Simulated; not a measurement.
# BH4 (doublet): wave-function methods side by side at distance B1–H4 along a hydrogen transfer = 1.110 Å, cc-pVDZ, part 2 of 2

Gaussian basis; cc-pVDZ, core rule «outside noble gas», up to 1 orbitals frozen. The steps go on from the part before.

## 9. CCSDTQ on ROHF

in.yaml

```yaml
crystal:
  periodic: [false, false, false]
  atoms:
    - {symbol: B, position_ang: [-0.160638, 0.000000, 0.000000]}
    - {symbol: H, position_ang: [-0.757372, 1.033571, 0.000000]}
    - {symbol: H, position_ang: [-0.757372, -1.033571, 0.000000]}
    - {symbol: H, position_ang: [0.949362, 0.000000, 0.000000]}
    - {symbol: H, position_ang: [2.288362, 0.000000, 0.000000]}
basis:
  gaussian: {orbitals: cc-pVDZ}
magnetization: {spin_polarized: false, initial_magnetization: 1}
correlation: {method: ccsdtq, electrons: outside_noble_gas}
```

Launch:

```sh
dft run in.yaml --threads 2 --pin off --events-out ev --progress --plain --max-ram 16896MiB --backend cuda --devices 0, --max-vram 18GiB
```

The log of the run (excerpt; [...] marks lines left out):

```text
Functional definition: HF
  name "HF"
  cite "Fock, Z. Phys. 61, 126 (1930) doi:10.1007/BF01340294"
  parent pbe
[...]
604 factors; integrals over basis functions are off by at most 2.1e-7 eV
[...]
mean field -731.01197026 eV, -26.8641944093 hartree, gradient 5.1e-7 eV, S^2 0.750000; 0 other end points of the search recorded, 0 dependent functions left out
1 core orbitals not correlated: weight in the atoms' cores, before any rotation towards them, 1.000 or more for the frozen orbitals, at most 0.000 for the correlated occupied ones
reference -731.01197026 eV, -26.8641944093 hartree; 4, 3 occupied and 29, 30 virtual orbitals, 604 factors
second order -2.61204947 eV of doubles, -0.02238563 eV of singles
cycle   1  -3.14547527 eV  change   -5.1e-1 eV  update   4.9e-2
[...]
cycle  13  -3.38076671 eV  change   -4.3e-7 eV  update   8.5e-7
Total energy: -734.39273697 eV, -26.9884352943 hartree
```

Run time: 8.5 s. Hardware: 1 × H100 (card shared with other runs) with 2 threads of AMD EPYC 7R13, shared host; peak host memory 0.85 GiB.

From the report: correlation -3.3808 eV; T1 0.015; largest double amplitude 0.04.

## 10. CCSDTQ on UHF

in.yaml: that of step 9 with these lines changed.

```diff
@@ -10,3 +10,3 @@
   gaussian: {orbitals: cc-pVDZ}
-magnetization: {spin_polarized: false, initial_magnetization: 1}
+magnetization: {spin_polarized: true, initial_magnetization: 1}
 correlation: {method: ccsdtq, electrons: outside_noble_gas}
```

Launched as before.

The log of the run (excerpt; [...] marks lines left out):

```text
Functional definition: HF
  name "HF"
  cite "Fock, Z. Phys. 61, 126 (1930) doi:10.1007/BF01340294"
  parent pbe
[...]
604 factors; integrals over basis functions are off by at most 2.1e-7 eV
[...]
mean field -731.04964473 eV, -26.8655789205 hartree, gradient 2.3e-6 eV, S^2 0.753858; 1 other end points of the search recorded, 0 dependent functions left out
1 core orbitals not correlated: weight in the atoms' cores, before any rotation towards them, 1.000 or more for the frozen orbitals, at most 0.000 for the correlated occupied ones
reference -731.04964473 eV, -26.8655789205 hartree; 4, 3 occupied and 29, 30 virtual orbitals, 604 factors
second order -2.60220997 eV of doubles, -0.00000000 eV of singles
cycle   1  -3.11055035 eV  change   -5.1e-1 eV  update   4.8e-2
[...]
cycle  13  -3.34310350 eV  change   -5.2e-7 eV  update   7.7e-7
Total energy: -734.39274823 eV, -26.9884357082 hartree
```

Run time: 8.5 s. Hardware: 1 × H100 (card shared with other runs) with 2 threads of AMD EPYC 7R13, shared host; peak host memory 0.85 GiB.

From the report: ⟨S²⟩ of the determinant 0.754 (pure doublet: 0.75); correlation -3.3431 eV; T1 0.008; largest double amplitude 0.04.

## 11. CASSCF and MRCISD+Q, 3 electrons in 3 orbitals

in.yaml: that of step 10 with these lines changed.

```diff
@@ -10,3 +10,3 @@
   gaussian: {orbitals: cc-pVDZ}
-magnetization: {spin_polarized: true, initial_magnetization: 1}
-correlation: {method: ccsdtq, electrons: outside_noble_gas}
+magnetization: {spin_polarized: false, initial_magnetization: 1}
+correlation: {method: fic_mrcisd_q, electrons: outside_noble_gas, active_space: {window: {electrons: 3, orbitals: 3}}}
```

Launch:

```sh
dft run in.yaml --threads 1 --pin off --events-out ev --progress --plain --max-ram 2816MiB --backend cpu
```

The log of the run (excerpt; [...] marks lines left out):

```text
Functional definition: HF
  name "HF"
  cite "Fock, Z. Phys. 61, 126 (1930) doi:10.1007/BF01340294"
  parent pbe
[...]
305 factors; integrals over basis functions are off by at most 1.1e-3 eV
[...]
mean field -731.01196676 eV, -26.8641942807 hartree, gradient 5.1e-7 eV, S^2 0.750000; 0 other end points of the search recorded, 0 dependent functions left out
reference -731.01196676 eV, -26.8641942807 hartree; 5, 4 occupied and 29, 30 virtual orbitals, 305 factors
state -731.36929381 eV, -26.8773258075 hartree
contracted CI cycle   1: correlation 0.00000000 eV, 0.0000000000 hartree, residual 1.38e1 eV
contracted CI cycle   2: correlation -2.79810065 eV, -0.1028283021 hartree, residual 2.23e0 eV
contracted CI cycle   3: correlation -2.87814435 eV, -0.1057698539 hartree, residual 6.08e-1 eV
contracted CI cycle   4: correlation -2.88462826 eV, -0.1060081332 hartree, residual 1.74e-1 eV
contracted CI cycle   5: correlation -2.88522195 eV, -0.1060299509 hartree, residual 5.97e-2 eV
contracted CI cycle   6: correlation -2.88529660 eV, -0.1060326942 hartree, residual 2.20e-2 eV
contracted CI cycle   7: correlation -2.88530602 eV, -0.1060330407 hartree, residual 7.26e-3 eV
contracted CI cycle   8: correlation -2.88530702 eV, -0.1060330774 hartree, residual 2.23e-3 eV
contracted CI cycle   9: correlation -2.88530712 eV, -0.1060330809 hartree, residual 6.98e-4 eV
state -731.36929381 eV, -26.8773258075 hartree; corrected -734.40790050 eV, -26.9889925439 hartree
Total energy: -734.40790050 eV, -26.9889925439 hartree
```

Wall time 0.71 s (1 thread of AMD EPYC 7R13, shared host).

From the report: 9 determinants; active occupations 1.98, 1.00, 0.02.

## 12. CASSCF and NEVPT2, 3 electrons in 3 orbitals

in.yaml: that of step 11 with these lines changed.

```diff
@@ -11,2 +11,2 @@
 magnetization: {spin_polarized: false, initial_magnetization: 1}
-correlation: {method: fic_mrcisd_q, electrons: outside_noble_gas, active_space: {window: {electrons: 3, orbitals: 3}}}
+correlation: {method: sc_nevpt2, electrons: outside_noble_gas, active_space: {window: {electrons: 3, orbitals: 3}}}
```

Same command.

The log of the run:

```text
Functional definition: HF
  name "HF"
  cite "Fock, Z. Phys. 61, 126 (1930) doi:10.1007/BF01340294"
  parent pbe
  exchange = exact_x
  correlation = 0
305 factors; integrals over basis functions are off by at most 1.1e-3 eV
mean field evaluation 1: about -729.9174 eV, gradient 1.1e1 eV
mean field evaluation 2: about -729.9172 eV, gradient 1.1e1 eV
mean field evaluation 4: about -731.0047 eV, gradient 7.1e-1 eV
mean field evaluation 8: about -731.0120 eV, gradient 2.7e-4 eV
mean field -731.01196676 eV, -26.8641942807 hartree, gradient 5.1e-7 eV, S^2 0.750000; 0 other end points of the search recorded, 0 dependent functions left out
reference -731.01196676 eV, -26.8641942807 hartree; 5, 4 occupied and 29, 30 virtual orbitals, 305 factors
state -731.36929381 eV, -26.8773258075 hartree
state -731.36929381 eV, -26.8773258075 hartree; corrected -733.62783430 eV, -26.9603256396 hartree
Total energy: -733.62783430 eV, -26.9603256396 hartree
```

It took 0.4 s on 1 thread of AMD EPYC 7R13, shared host.

From the report: 9 determinants; active occupations 1.98, 1.00, 0.02.

## 13. Full CI

in.yaml: that of step 12 with these lines changed.

```diff
@@ -11,2 +11,2 @@
 magnetization: {spin_polarized: false, initial_magnetization: 1}
-correlation: {method: sc_nevpt2, electrons: outside_noble_gas, active_space: {window: {electrons: 3, orbitals: 3}}}
+correlation: {method: fci, electrons: outside_noble_gas}
```

Launch:

```sh
dft run in.yaml --threads 2 --pin off --events-out ev --progress --plain --max-ram 16896MiB --backend cuda --devices 0, --max-vram 18GiB
```

The log of the run:

```text
Functional definition: HF
  name "HF"
  cite "Fock, Z. Phys. 61, 126 (1930) doi:10.1007/BF01340294"
  parent pbe
  exchange = exact_x
  correlation = 0
604 factors; integrals over basis functions are off by at most 2.1e-7 eV
mean field evaluation 1: about -729.9174 eV, gradient 1.1e1 eV
mean field evaluation 2: about -729.9172 eV, gradient 1.1e1 eV
mean field evaluation 4: about -731.0048 eV, gradient 7.1e-1 eV
mean field evaluation 8: about -731.0120 eV, gradient 2.7e-4 eV
mean field -731.01197026 eV, -26.8641944093 hartree, gradient 5.1e-7 eV, S^2 0.750000; 0 other end points of the search recorded, 0 dependent functions left out
mean field evaluation 16: about -731.0462 eV, gradient 3.9e-1 eV
1 core orbitals not correlated: weight in the atoms' cores, before any rotation towards them, 1.000 or more for the frozen orbitals, at most 0.000 for the correlated occupied ones
reference -731.01197026 eV, -26.8641944093 hartree; 4, 3 occupied and 29, 30 virtual orbitals, 604 factors
state -734.39276124 eV, -26.9884361864 hartree
Total energy: -734.39276124 eV, -26.9884361864 hartree
```

It took 9.5 s on 1 × H100 (card shared with other runs) with 2 threads of AMD EPYC 7R13, shared host; peak host memory 0.89 GiB.

From the report: 55,991,320 determinants, symmetry A1.

## 14. How many determinants matter

Natural occupations of the FCI state about the gap (report; correlated orbitals 1 to 10): 1.964, 1.958, 1.957, 0.998, 0.019, 0.018, 0.016, 0.015, 0.009, 0.009. The count of effectively unpaired electrons, Σ n²(2 − n)², is 1.02; a single determinant of this spin has 1.

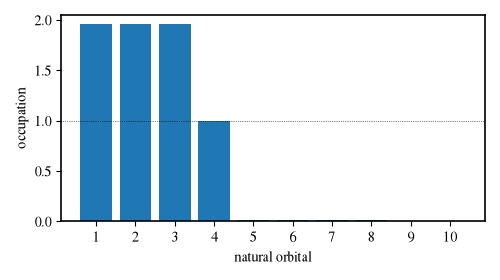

Natural occupations of the FCI state.

## 15. All levels against the top one

The yardstick is full CI for this spin, exact in this basis with these frozen cores. Rows without a time come out of other runs: HF, MP2 and CCSD of CCSD(T), CCSDT of CCSDT(Q), CASSCF and MRCISD of the multireference runs. The times of RCCSD(T), UCCSD(T) include forces.

Differences are taken before rounding.

```tsv
method	energy from the lowest RHF (meV)	from FCI (meV)	time
RHF	0.0	+3380.8	
UHF	-37.7	+3343.1	
RMP2	-2634.4	+746.4	
UMP2	-2639.9	+740.9	
CISD	-3216.2	+164.6	0.52 s
RCCSD	-3322.4	+58.4	
UCCSD	-3322.8	+58.0	
RCCSD(T)	-3368.6	+12.2	1.2 s
UCCSD(T)	-3368.7	+12.1	0.82 s
BCCD(T)	-3368.6	+12.2	0.7 s
RCCSDT	-3379.5	+1.3	
UCCSDT	-3379.5	+1.3	
RCCSDT(Q)	-3380.5	+0.2	4.2 s
UCCSDT(Q)	-3380.6	+0.2	3.9 s
RCCSDTQ	-3380.8	0.0	8.5 s (GPU)
UCCSDTQ	-3380.8	0.0	8.5 s (GPU)
CASSCF pair	-357.3	+3023.5	
NEVPT2 pair	-2615.9	+764.9	0.4 s
MRCISD pair	-3242.6	+138.2	
MRCISD+Q pair	-3395.9	-15.1	0.71 s
FCI	-3380.8	0	9.5 s (GPU)
```

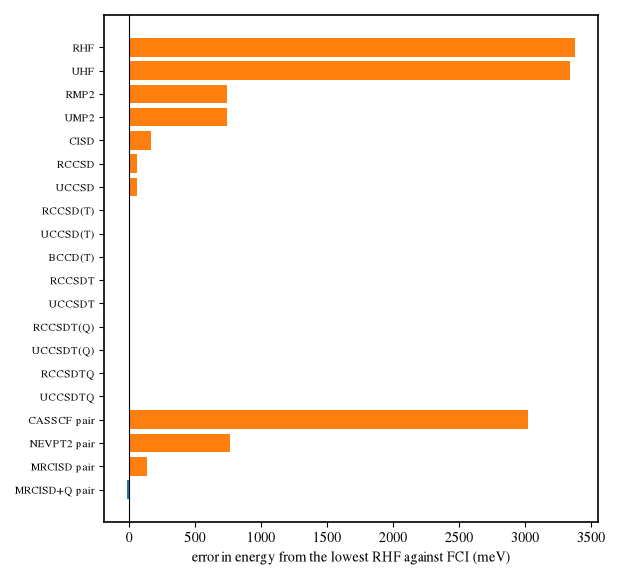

Error of each method against FCI.

Some runs used a GPU and others CPU threads alone; cost is compared among the CPU runs only.

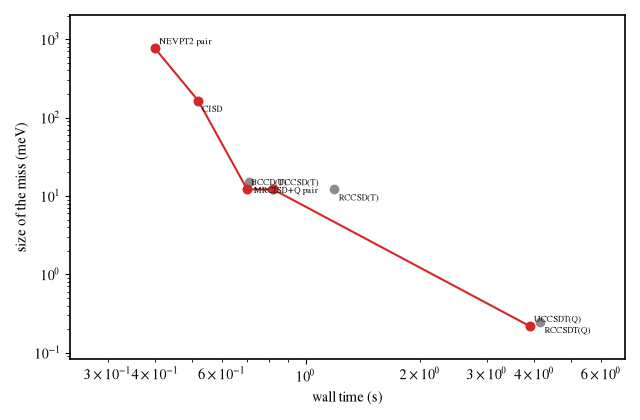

Miss against cost. Red marks the levels that no quicker level drawn beats. Times are from a shared host.

## 16. Results

The summary covers parts 1 to 2.

| quantity | value |
| --- | --- |
| FCI below the RHF energy | -3.3808 eV |
| RMP2 from FCI | +746.4 meV |
| UMP2 from FCI | +740.9 meV |
| RCCSD from FCI | +58.4 meV |
| RCCSD(T) from FCI | +12.2 meV |
| UCCSD(T) from FCI | +12.1 meV |
| RCCSDT(Q) from FCI | +0.2 meV |
| UCCSDT(Q) from FCI | +0.2 meV |
| NEVPT2 pair from FCI | +764.9 meV |
| MRCISD+Q pair from FCI | -15.1 meV |
| levels within 1 kcal/mol (43 meV) | RCCSD(T), UCCSD(T), BCCD(T), RCCSDT, UCCSDT, RCCSDT(Q), UCCSDT(Q), RCCSDTQ, UCCSDTQ, MRCISD+Q pair |
| T1 diagnostic | 0.014 |
| effectively unpaired electrons | 1.02 |

In words: RCCSD(T) lands +12.2 meV from the yardstick (0.4 % of the correlation energy). MRCISD+Q pair falls below full CI: the +Q correction isn't variational, and the cores differ from full CI's. One determinant dominates. Of the multireference levels listed MRCISD+Q pair comes nearest in total energy (-15.1 meV), which doesn't show that its space is the better one. These misses are within one basis, not against nature; the frozen cores of restricted and unrestricted runs differ, which can shift their rows.

UCCSDT(Q) reaches 0.2 meV from the reference in 3.9 s; the quickest level in the cost chart, NEVPT2 pair, takes 0.4 s and misses by 764.9 meV.
